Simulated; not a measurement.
## Li3As (P6_3/mmc): Li_i (4-fold void), q = +1

Wanted: the geometry of Li_i (4-fold void) at charge +1 in Li3As (P6_3/mmc), and the states that it brings. We take a cell of 72 host atoms with 1 Li put in.

Calculated with an electronic-structure code; plane-wave PAW DFT, PBEsol; relaxation and single points of a defect supercell at fixed charge in a uniform background.

**1. Set-up**

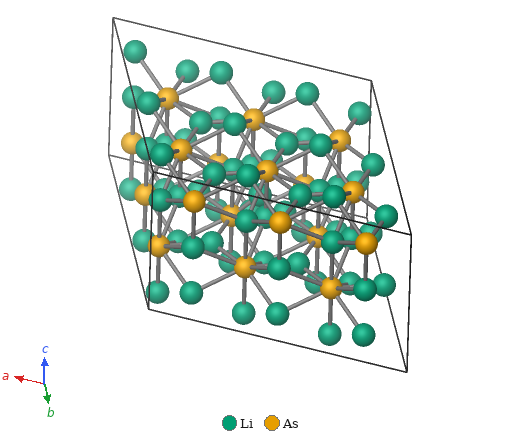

The starting structure, seen from a free direction (lithium teal, arsenic orange). Some periodic images of atoms are drawn too.

The cell holds 73 atoms: 55 Li and 18 As. Cell: a = 12.987 Å, b = 12.987 Å, c = 7.729 Å, α = 90.0°, β = 90.0°, γ = 120.0°. It derives from Li3As (space group P6_3/mmc). Nearest the centre at fractional (0.778, 0.748, 0.918): Li73 at 0.00 Å, Li68 at 1.83 Å, Li70 at 1.83 Å, As72 at 1.83 Å, Li66 at 1.83 Å, Li62 at 2.50 Å, Li65 at 2.88 Å, As71 at 3.15 Å. The cell carries charge +1.

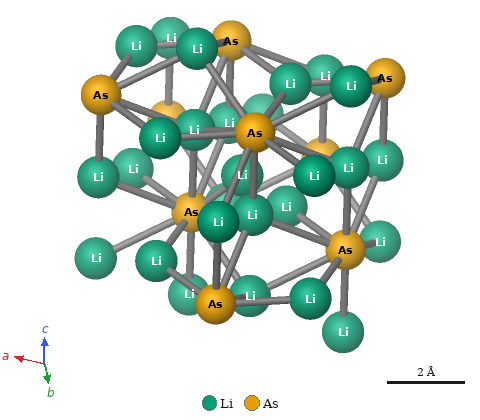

The atoms within 5 Å of the centre.

The host's dielectric constants go in as inputs: (7.53, 7.53, 7.64) for the electrons alone, (12.05, 12.05, 12.19) with the ions, computed on the host (DFPT, PBEsol).

The cell's shortest repeat is 7.7 Å.

**2. Relaxation, PBEsol**

Each atom starts 0.05 Å or so off its site in a random direction. Forces are taken at one point at (¼, ¼, ¼). The cell holds 1 electron fewer than the neutral one, with a uniform background that keeps it neutral on the whole.

qp1.relax/input.yaml reads:

```yaml
crystal:
  lattice:
    - [12.98709763, -9.0e-08, 0.0]
    - [-6.49354874, 11.24715651, 0.0]
    - [0.0, 0.0, 7.72919094]
  atoms:
    - { symbol: Li, position: [0.0, 0.0, 0.25] }
    - { symbol: Li, position: [0.0, 0.0, 0.75] }
    - { symbol: Li, position: [0.11111111, 0.22222222, 0.58463474] }
    - { symbol: Li, position: [0.22222222, 0.11111111, 0.08463474] }
    - { symbol: Li, position: [0.22222222, 0.11111111, 0.41536526] }
    - { symbol: Li, position: [0.11111111, 0.22222222, 0.91536526] }
    - { symbol: As, position: [0.11111111, 0.22222222, 0.25] }
    - { symbol: As, position: [0.22222222, 0.11111111, 0.75] }
    - { symbol: Li, position: [0.0, 0.33333333, 0.25] }
    - { symbol: Li, position: [0.0, 0.33333333, 0.75] }
    - { symbol: Li, position: [0.11111111, 0.55555556, 0.58463474] }
    - { symbol: Li, position: [0.22222222, 0.44444444, 0.08463474] }
    - { symbol: Li, position: [0.22222222, 0.44444444, 0.41536526] }
    - { symbol: Li, position: [0.11111111, 0.55555556, 0.91536526] }
    - { symbol: As, position: [0.11111111, 0.55555556, 0.25] }
    - { symbol: As, position: [0.22222222, 0.44444444, 0.75] }
    - { symbol: Li, position: [0.0, 0.66666667, 0.25] }
    - { symbol: Li, position: [0.0, 0.66666667, 0.75] }
    - { symbol: Li, position: [0.11111111, 0.88888889, 0.58463474] }
    - { symbol: Li, position: [0.22222222, 0.77777778, 0.08463474] }
    - { symbol: Li, position: [0.22222222, 0.77777778, 0.41536526] }
    - { symbol: Li, position: [0.11111111, 0.88888889, 0.91536526] }
    - { symbol: As, position: [0.11111111, 0.88888889, 0.25] }
    - { symbol: As, position: [0.22222222, 0.77777778, 0.75] }
    - { symbol: Li, position: [0.33333333, 0.0, 0.25] }
    - { symbol: Li, position: [0.33333333, 0.0, 0.75] }
    - { symbol: Li, position: [0.44444444, 0.22222222, 0.58463474] }
    - { symbol: Li, position: [0.55555556, 0.11111111, 0.08463474] }
    - { symbol: Li, position: [0.55555556, 0.11111111, 0.41536526] }
    - { symbol: Li, position: [0.44444444, 0.22222222, 0.91536526] }
    - { symbol: As, position: [0.44444444, 0.22222222, 0.25] }
    - { symbol: As, position: [0.55555556, 0.11111111, 0.75] }
    - { symbol: Li, position: [0.33333333, 0.33333333, 0.25] }
    - { symbol: Li, position: [0.33333333, 0.33333333, 0.75] }
    - { symbol: Li, position: [0.44444444, 0.55555556, 0.58463474] }
    - { symbol: Li, position: [0.55555556, 0.44444444, 0.08463474] }
    - { symbol: Li, position: [0.55555556, 0.44444444, 0.41536526] }
    - { symbol: Li, position: [0.44444444, 0.55555556, 0.91536526] }
    - { symbol: As, position: [0.44444444, 0.55555556, 0.25] }
    - { symbol: As, position: [0.55555556, 0.44444444, 0.75] }
    - { symbol: Li, position: [0.33333333, 0.66666667, 0.25] }
    - { symbol: Li, position: [0.33333333, 0.66666667, 0.75] }
    - { symbol: Li, position: [0.44444444, 0.88888889, 0.58463474] }
    - { symbol: Li, position: [0.55555556, 0.77777778, 0.08463474] }
    - { symbol: Li, position: [0.55555556, 0.77777778, 0.41536526] }
    - { symbol: Li, position: [0.44444444, 0.88888889, 0.91536526] }
    - { symbol: As, position: [0.44444444, 0.88888889, 0.25] }
    - { symbol: As, position: [0.55555556, 0.77777778, 0.75] }
    - { symbol: Li, position: [0.66666667, 0.0, 0.25] }
    - { symbol: Li, position: [0.66666667, 0.0, 0.75] }
    - { symbol: Li, position: [0.77777778, 0.22222222, 0.58463474] }
    - { symbol: Li, position: [0.88888889, 0.11111111, 0.08463474] }
    - { symbol: Li, position: [0.88888889, 0.11111111, 0.41536526] }
    - { symbol: Li, position: [0.77777778, 0.22222222, 0.91536526] }
    - { symbol: As, position: [0.77777778, 0.22222222, 0.25] }
    - { symbol: As, position: [0.88888889, 0.11111111, 0.75] }
    - { symbol: Li, position: [0.66666667, 0.33333333, 0.25] }
    - { symbol: Li, position: [0.66666667, 0.33333333, 0.75] }
    - { symbol: Li, position: [0.77777778, 0.55555556, 0.58463474] }
    - { symbol: Li, position: [0.88888889, 0.44444444, 0.08463474] }
    - { symbol: Li, position: [0.88888889, 0.44444444, 0.41536526] }
    - { symbol: Li, position: [0.77777778, 0.55555556, 0.91536526] }
    - { symbol: As, position: [0.77777778, 0.55555556, 0.25] }
    - { symbol: As, position: [0.88888889, 0.44444444, 0.75] }
    - { symbol: Li, position: [0.66666667, 0.66666667, 0.25] }
    - { symbol: Li, position: [0.66666667, 0.66666667, 0.75] }
    - { symbol: Li, position: [0.77777778, 0.88888889, 0.58463474] }
    - { symbol: Li, position: [0.88888889, 0.77777778, 0.08463474] }
    - { symbol: Li, position: [0.88888889, 0.77777778, 0.41536526] }
    - { symbol: Li, position: [0.77777778, 0.88888889, 0.91536526] }
    - { symbol: As, position: [0.77777778, 0.88888889, 0.25] }
    - { symbol: As, position: [0.88888889, 0.77777778, 0.75] }
    - { symbol: Li, position: [0.777778, 0.74798, 0.917608] }
  host:
    repeats: [3, 3, 1]
    atoms:
      - { symbol: Li, position: [0.0, 0.0, 0.25] }
      - { symbol: Li, position: [0.0, 0.0, 0.75] }
      # ... 6 more atoms of the perfect host
total_charge: 1
basis:
  ecutwfc: 420
  xc_grid: 2
hamiltonian:
  xc: pbesol
kpoints:
  mp_grid: { grid: [1, 1, 1], shift: [0.25, 0.25, 0.25] }
scf:
  occupations: { method: fixed }
  max_iter: 60
output:
  forces: true
  charged_corrections:
    epsilon: [7.53, 7.53, 7.64]
    static_epsilon: [12.05, 12.05, 12.19]
    defect_position: [0.777778, 0.74798, 0.917608]
relax:
  f_tol: 0.03
  max_steps: 80
  random_displacement: { amplitude: 0.05, seed: 2066 }
checkpoint:
  write: "../qp1.relax.run"
  compress: false
  write_wavefunctions: true
  write_every: 100000
```

Launch:

```bash
> dft run input.yaml --threads 4 --pin off --max-ram 6594MiB --backend cpu --events-out ev --progress --plain --runs-dir out
```

Numbers of over 12 decimals in the logs are rounded to 6 here.

What it wrote:

```text
[... repeated set-up lines and file paths are left out, and long positions are rounded to six places ...]
Engine: dft, aarch64-unknown-linux-gnu
Pseudopotentials: kind: paw
Pseudopotential: Li, paw, valence charge 3, recommended cutoff 420 eV (normal), Li.paw
Pseudopotential: As, paw, valence charge 15, recommended cutoff 420 eV (normal), As.paw
Functional definition: PBEsol
  exchange = pbesol_x
  correlation = pbesol_c
Crystal: 73 atoms, lattice volume = 1128.987 Å³
Basis set: ecut = 420 eV, 22093 PW (Γ), exchange–correlation on 180×180×108 points (8 copies of the dense FFT grid, shifted against one another)
Bands: 290, of which v1, the nominal top of the filled ones, is band 217 counted from 1 (216 counted from 0)
Symmetry: 1 space group operations
k-points: 1
Non-local potential: Li, projectors of the file, l = 0: 3, l = 1: 2, l = 2: 1
Non-local potential: As, projectors of the file, l = 0: 2, l = 1: 2, l = 2: 3, l = 3: 1
PAW form: soft (Blöchl's): semilocal exchange-correlation on the pseudo side does not see the compensation charge
PAW frozen core: As, regenerated for the run's functional, and the local potential with it (the file was generated under x = pbe(κ = 0.804, μ = 0.219515), c = pbe(β = 0.066725))
PAW one-centre angular grid: Li, 110 points (default); XC on 64 Gauss nodes
PAW one-centre angular grid: As, 590 points (default); XC on 64 Gauss nodes
Initial density: superposition of atomic densities (neutral atoms scaled as one to the charged cell's electrons: chi_scale 0, normalization atom), corrected by the library's trained network
Initial wavefunctions: pseudopotential atomic-orbital guess
Functional: x = pbesol(κ = 0.804, μ = 0.123457), c = pbesol(β = 0.046)
SCF iter   1: F=—  HF=-97852.410517 eV  |F-HF|=—  |Δ(HF+E_count)|=         —  Δρ=4.04e-3  dr2=2.03e-1  ethr=1.77e-3  ⟨swp⟩=5.0  Hψ=782  notcnv=0  defer=71
preconditioner: auto → Resta (q_TF=auto, 2.326 Å⁻¹)  ε∞=3.4  [insulator: Δε(μ)=1.548 eV  Ē_g=8.650 eV  n_scr=232 (ndim 8)  ℏωp=13.3 eV  f_vac=0.000  ε∞_Penn≈3.4]
SCF iter   2: F=—  HF=-97852.338389 eV  |F-HF|=—  |Δ(HF+E_count)|=   7.21e-2  Δρ=2.24e-3  dr2=5.05e-2  ethr=4.69e-5  ⟨swp⟩=2.0  Hψ=324  notcnv=0  defer=71
SCF iter   3: F=—  HF=-97852.316099 eV  |F-HF|=—  |Δ(HF+E_count)|=   2.23e-2  Δρ=5.56e-4  dr2=4.63e-3  ethr=1.16e-5  ⟨swp⟩=2.0  Hψ=385  notcnv=0  defer=71
SCF iter   4: F=—  HF=-97852.314735 eV  |F-HF|=—  |Δ(HF+E_count)|=   1.36e-3  Δρ=1.44e-4  dr2=3.92e-4  ethr=1.07e-6  ⟨swp⟩=2.0  Hψ=385  notcnv=0  defer=71
SCF iter   5: F=—  HF=-97852.314693 eV  |F-HF|=—  |Δ(HF+E_count)|=   4.19e-5  Δρ=4.68e-5  dr2=3.23e-5  ethr=9.04e-8  ⟨swp⟩=2.0  Hψ=373  notcnv=0  defer=71
SCF iter   6: F=-97852.314695 eV  HF=-97852.314698 eV  |F-HF|=2.42e-6  |Δ(HF+E_count)|=   4.68e-6  Δρ=1.33e-5  dr2=3.97e-6  ethr=5.18e-9  ⟨swp⟩=4.0  Hψ=754  notcnv=0
SCF 1 converged in 6 iterations: F = -97852.314695 eV  dr2 = 3.97e-6
  greatest PAW one-centre occupation: 1.000 electrons in one spin orbital (limit 2), on the Li atom at site 72 (counted from 0), in its partial waves of l = 0
relax step   1: F+E_penalty+E_count = -97852.31469515 eV  Δ(F+E_penalty+E_count) = +0.000e0 eV  max|allowed force component| = 4.303e0 eV/Å  Δτ_max = 0.0000 Å  (6 SCF iters, dr2 threshold 2.25e-5 eV, accepted)
[... the SCF cycles and remarks between the steps are left out from here to the last step ...]
relax step   2: F+E_penalty+E_count = -97854.37733184 eV  Δ(F+E_penalty+E_count) = -2.063e0 eV  max|allowed force component| = 2.795e0 eV/Å  Δτ_max = 0.1962 Å  (6 SCF iters, dr2 threshold 1.00e-4 eV, accepted)
relax step   3: F+E_penalty+E_count = -97855.38105397 eV  Δ(F+E_penalty+E_count) = -1.004e0 eV  max|allowed force component| = 1.586e0 eV/Å  Δτ_max = 0.1946 Å  (5 SCF iters, dr2 threshold 1.00e-4 eV, accepted)
relax step   4: F+E_penalty+E_count = -97855.90216567 eV  Δ(F+E_penalty+E_count) = -5.211e-1 eV  max|allowed force component| = 7.701e-1 eV/Å  Δτ_max = 0.1946 Å  (5 SCF iters, dr2 threshold 1.00e-4 eV, accepted)
relax step   5: F+E_penalty+E_count = -97856.15558967 eV  Δ(F+E_penalty+E_count) = -2.534e-1 eV  max|allowed force component| = 3.760e-1 eV/Å  Δτ_max = 0.1949 Å  (5 SCF iters, dr2 threshold 1.00e-4 eV, accepted)
relax step   6: F+E_penalty+E_count = -97856.29139302 eV  Δ(F+E_penalty+E_count) = -1.358e-1 eV  max|allowed force component| = 2.419e-1 eV/Å  Δτ_max = 0.2000 Å  (5 SCF iters, dr2 threshold 3.33e-5 eV, accepted)
relax step   7: F+E_penalty+E_count = -97856.36941877 eV  Δ(F+E_penalty+E_count) = -7.803e-2 eV  max|allowed force component| = 1.167e-1 eV/Å  Δτ_max = 0.1985 Å  (5 SCF iters, dr2 threshold 1.39e-5 eV, accepted)
relax step   8: F+E_penalty+E_count = -97856.40194043 eV  Δ(F+E_penalty+E_count) = -3.252e-2 eV  max|allowed force component| = 3.377e-2 eV/Å  Δτ_max = 0.2000 Å  (5 SCF iters, dr2 threshold 3.17e-6 eV, accepted)
SCF iter   1: F=—  HF=-97856.405393 eV  |F-HF|=—  |Δ(HF+E_count)|=         —  Δρ=7.84e-4  dr2=4.94e-3  ethr=1.32e-5  ⟨swp⟩=6.0  Hψ=584  notcnv=0  defer=71
SCF iter   2: F=—  HF=-97856.405090 eV  |F-HF|=—  |Δ(HF+E_count)|=   3.03e-4  Δρ=4.25e-4  dr2=1.41e-3  ethr=1.14e-6  ⟨swp⟩=2.0  Hψ=299  notcnv=0  defer=70
SCF iter   3: F=—  HF=-97856.404997 eV  |F-HF|=—  |Δ(HF+E_count)|=   9.31e-5  Δρ=3.53e-5  dr2=2.29e-5  ethr=3.25e-7  ⟨swp⟩=2.0  Hψ=438  notcnv=0  defer=69
SCF iter   4: F=—  HF=-97856.405057 eV  |F-HF|=—  |Δ(HF+E_count)|=   6.05e-5  Δρ=1.52e-5  dr2=3.36e-6  ethr=5.27e-9  ⟨swp⟩=2.0  Hψ=438  notcnv=0  defer=69
SCF iter   5: F=—  HF=-97856.405056 eV  |F-HF|=—  |Δ(HF+E_count)|=   1.07e-6  Δρ=6.79e-6  dr2=3.79e-7  ethr=7.74e-10  ⟨swp⟩=2.0  Hψ=438  notcnv=0  defer=69
SCF iter   6: F=-97856.405056 eV  HF=-97856.405056 eV  |F-HF|=2.32e-8  |Δ(HF+E_count)|=   2.27e-7  Δρ=1.37e-6  dr2=4.80e-8  ethr=2.30e-11  ⟨swp⟩=4.0  Hψ=729  notcnv=0
SCF 9 converged in 6 iterations: F = -97856.405056 eV  dr2 = 4.80e-8
relax step   9: F+E_penalty+E_count = -97856.40505646 eV  Δ(F+E_penalty+E_count) = -3.116e-3 eV  max|allowed force component| = 9.344e-3 eV/Å  Δτ_max = 0.0784 Å  (6 SCF iters, accepted)
NSCF: frozen V_eff on 1 k-points
the band table was solved once a step of the walk had ended and its energy, with any forces and stress, was formed, with the checks that follow a solve (1230 applications of the Hamiltonian). They found nothing against the state; [...]
SCF converged after 6 iterations
Free energy (F): -97856.405056 eV
Harris-Foulkes:  -97856.405056 eV  (|F-HF|=2.32e-8)
Internal energy: -97856.405056 eV  (E = F + TS)
E sigma→0 (E₀):  -97856.405056 eV
Fermi energy:    4.165094 eV
--- Per-component energies (eV) ---
  E_band       = -9663.393541
  E_kinetic    = 3090.009989
  E_local      = -44794.473899  (includes V_loc(G=0)·N_el)
  E_nonlocal   = -13843.992533
  E_hartree    = 22294.904121
  E_xc         = -2010.055983
  E_vxc        = -2198.548622  (∫ρ·V_xc dr)
  E_paw        = -33365.685815  (= ΣΔE_a)
  E_vpaw       = 3493.802980  (= ΣTr[D̂ρ^β])
  E_aug_tail   = 0.000887  (compensation charges beyond the density's cutoff)
  E_ewald      = -29244.507541
  E_core_change = 17.395716  (= ΣΔE_core)
  E_smearing   = -0.000000  (= −TS)
  E_closure    = -0.000000  (closes the sum)
  E_deformation_potential = 13.368883  (in the stress; not in F)
  Σ components = -97856.405056   (vs F -97856.405056, Δ=0.00e0)
--- Forces (eV/Å), atoms counted from 1 ---
  atom   1  Li     0.00250143    -0.00355506    -0.00017708
  atom   2  Li     0.00139892     0.00605742    -0.00003455
  [... 41 atoms left out ...]
  atom  44  Li    -0.00035312     0.00118704     0.00083389
  [... 17 atoms left out ...]
  atom  62  Li     0.00181042     0.00070055    -0.00143353
  [... 2 atoms left out ...]
  atom  65  Li    -0.00214851    -0.00312874    -0.00368572
  atom  66  Li     0.00206719    -0.00036265     0.00028405
  atom  67  Li    -0.00052538     0.00161136     0.00113263
  atom  68  Li     0.00120869     0.00076977     0.00133472
  [... 1 atom left out ...]
  atom  70  Li    -0.00130543    -0.00067818    -0.00114041
  atom  71  As     0.00563262    -0.00486578    -0.00032083
  atom  72  As    -0.00354665    -0.00934449    -0.00089961
  atom  73  Li    -0.00146817    -0.00280477    -0.00467988
  max |Σ_I F_I| component: 7.47e-6 eV/Å
--- Charged-cell corrections in eV (Makov–Payne, q = +1.000 e, ε = [12.050, 12.050, 12.190]) ---
  F (periodic)     = -97856.405056  (uncorrected; the corrections below are reported, never added to it)
  E_corr1          = +0.152154  (monopole, q²α_M/2ε̄L, of the cell on which ε is isotropic)
  F Makov-Payne    = -97856.252903  (F + E_corr1; no measured alignment; for a localised charge, not one spread in a band: unchecked)
  no potential alignment in this run, which stands beside a crystal: run the host's input off dft write-host-input, and read the two finished runs by dft place-levels (neither reads a slab, a wire or a sheet, whose cell leaves a vacuum)
--- Band table (eV) ---
  k-point 0: bands = ["-41.3860", "-40.6106", "-40.6048", "-40.6006", [... 282 left out ...] "10.6719", "10.7436", "10.8076", "10.8646"]
--- Relaxed structure (9 steps of the walk, 9 accepted, 0 SCFs on fresh bases) ---
  F+E_penalty+E_count = -97856.40505646 eV   max|allowed force component| = 9.344e-3 eV/Å
  atoms:
    - { symbol: Li, position: [0.000937, 0.001730, 0.249789] }
    - { symbol: Li, position: [0.001398, 0.000857, 0.749494] }
    [... 41 atoms left out ...]
    - { symbol: Li, position: [0.553118, 0.781677, 0.090408] }
    [... 17 atoms left out ...]
    - { symbol: Li, position: [0.783200, 0.552898, 0.908486] }
    [... 2 atoms left out ...]
    - { symbol: Li, position: [0.668289, 0.667735, 0.300984] }
    - { symbol: Li, position: [0.667133, 0.668175, 0.660566] }
    - { symbol: Li, position: [0.783891, 0.899228, 0.578965] }
    - { symbol: Li, position: [0.896057, 0.782492, 0.090507] }
    [... 1 atom left out ...]
    - { symbol: Li, position: [0.783033, 0.899171, 0.907757] }
    - { symbol: As, position: [0.776165, 0.885336, 0.243035] }
    - { symbol: As, position: [0.882981, 0.775447, 0.754876] }
    - { symbol: Li, position: [0.668293, 0.669038, 0.973988] }
```

It took 1.9 min on 4 threads of Arm Neoverse V2, shared host; peak memory 2 GiB.

The steps of the relaxation:

```csv
step,energy less that of the first step (eV),largest force component (eV/Å)
1,0.0000,4.3025
2,-2.0626,2.7950
3,-3.0664,1.5862
4,-3.5875,0.7701
5,-3.8409,0.3760
6,-3.9767,0.2419
7,-4.0547,0.1167
8,-4.0872,0.0338
9,-4.0904,0.0093
```

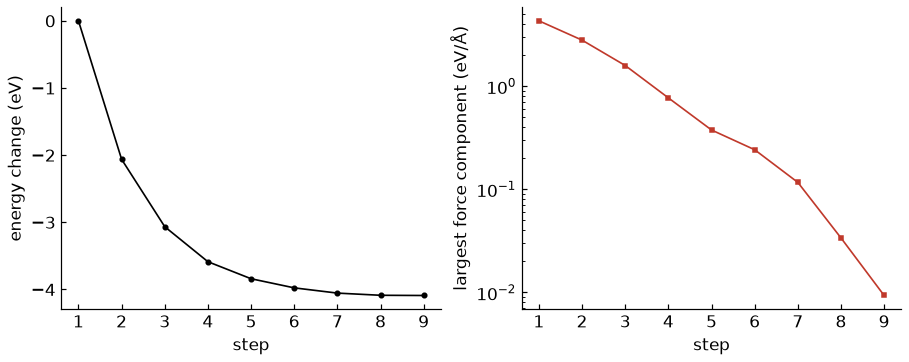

Energy and largest force along the relaxation.

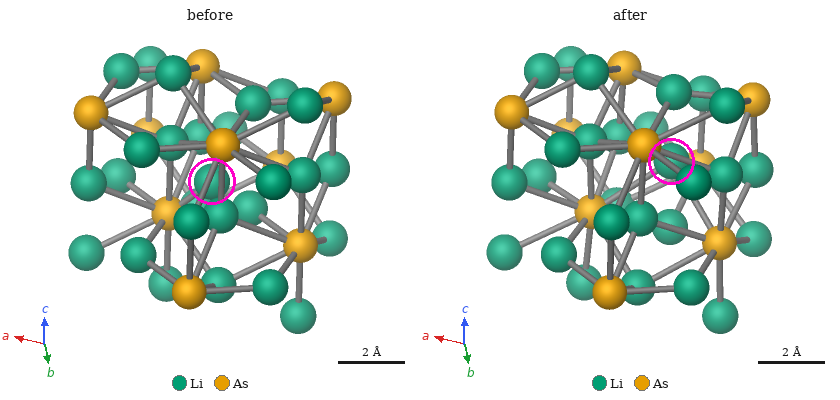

Before and after: the atoms that start within 5 Å of the centre. Li73, which moves most, is ringed if it is among them.

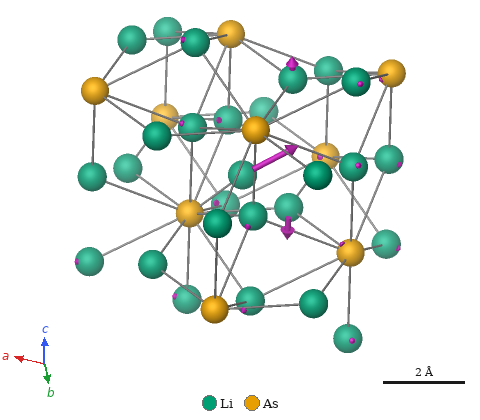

Displacements in the relaxation from the typed sites near the centre, scaled, the mean shift taken out; the longest in the cell stands for 1.34 Å.

The atoms that moved most (Å, from the sites as typed, ahead of the random displacement, the mean shift of all atoms taken out):

```csv
atom,dx,dy,dz,length
Li73,-0.902,-0.891,0.440,1.342
Li66,0.003,0.014,-0.687,0.687
Li65,0.021,0.009,0.398,0.399
Li70,0.009,0.112,-0.054,0.125
Li67,0.019,0.113,-0.039,0.121
Li62,0.095,-0.033,-0.049,0.112
Li59,0.097,-0.041,-0.033,0.110
Li69,0.089,0.049,0.034,0.107
```

The largest force component ends at 0.0093 eV/Å, within the tolerance of 0.03 eV/Å. The energy fell by 4.09 eV, counted from the randomly displaced start.

Neighbours of Li73 at the end:

```csv
atom,distance (Å)
Li66,2.423
Li65,2.527
Li70,2.638
Li38,2.646
Li62,2.647
Li68,2.715
Li44,2.716
Li36,2.728
```

(Part 1 of 2 ends here.)

[Logs are printed without paths, hosts, clocks, repeated set-up lines and the standing remarks that a program may print on its own settings, such as how far it seeks lower states.]

[Hosts, paths, dates, database ids (printed as entryN), source tags and the programs' standing remarks are cut or masked in the printed files.]

[A defect's name tells the site on which it was built; relaxed atoms can leave that site.]

[For some hosts the program warned that the k-mesh of the response run may be too coarse for force constants and the static dielectric constant; such warnings are not shown here.]
